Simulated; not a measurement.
# Majority and minority states of EuI₂ monolayer

EuI₂ monolayer, a = 4.888 Å and b = 8.370 Å in the plane. A PBEsol+U calculation by the program (a plane-wave cutoff of 420 eV and 6 × 4 × 1 k-points). An effective U acts on Eu f (6 eV). Moments: Eu 6.9 μB, all in one direction; whether another order lies lower isn't shown here. The curves are smoothed (Gaussian, σ = 0.13 eV).

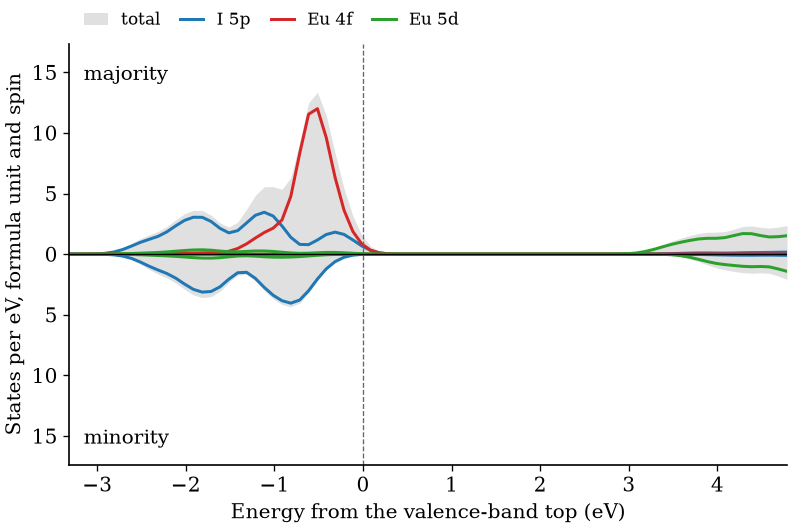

Filled majority states outnumber filled minority ones by 7.00 per formula unit: that is the net spin moment in μB. The gap is 3.2 eV wide, both spins counted.

The run has no spin–orbit coupling, which matters for I.

The run (SCF, states at listed k-points and DOS, PBEsol+U, spin-polarised, EuI2, 6 atoms, k-mesh 6×4×1, cutoff 420 eV) took 2.5 min on 8 threads of Arm Neoverse V1, shared host.
